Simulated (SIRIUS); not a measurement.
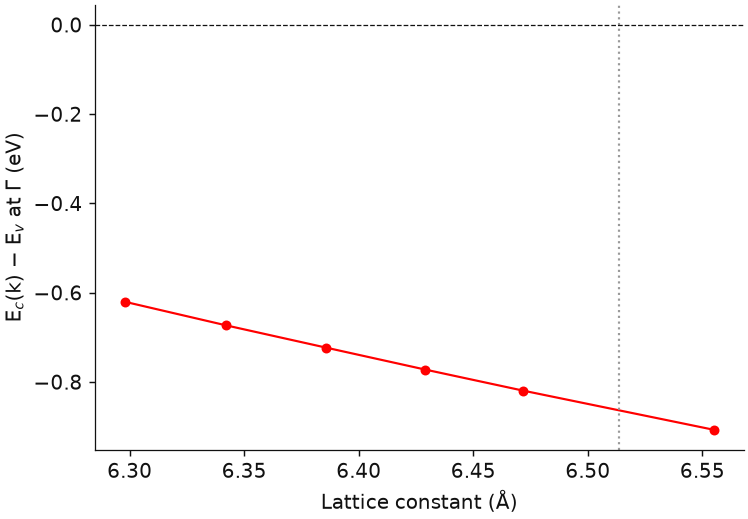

Lowest conduction level at Γ, counted from the valence-band top at Γ. A negative value at Γ means that the s-like level, then filled, lies under the p-like triplet: the bands are inverted and there is no gap. One run is left out (dotted line).

System: zincblende HgTe, space group F-43m (No. 216), 2 atoms in the primitive cell. The cell is scaled uniformly. Level of theory: PBEsol, all-electron FP-LAPW, no spin polarisation, no spin-orbit coupling, 7×7×7 k mesh, Fermi-Dirac smearing of 0.05 eV; code SIRIUS.

```csv
cell,Γ (eV)
a = 6.298 Å,−0.62
a = 6.342 Å,−0.67
a = 6.386 Å,−0.72
a = 6.429 Å,−0.77
a = 6.472 Å,−0.82
a = 6.555 Å,−0.91
```

**Fill in the row for a = 6.514 Å.**

A fit through the other points against the logarithm of the volume gives −0.86 eV at Γ (a straight line). The run itself gives −0.86 eV, within 0.01 eV of the estimate.

**What is the deformation potential dE/d ln V?**

A straight line against ln V has a slope of −2.4 eV at Γ.

Spin-orbit coupling is left out, which matters for Hg and Te.

Wall times with 2 atoms in the input: PBEsol equation of state (6 runs), 83 to 87 s each; PBEsol single point, 86 s. They ran on one thread of Intel Xeon Platinum 8488C (Sapphire Rapids). The times give a sense of scale, and aren't a controlled comparison. The hosts were shared with other jobs.
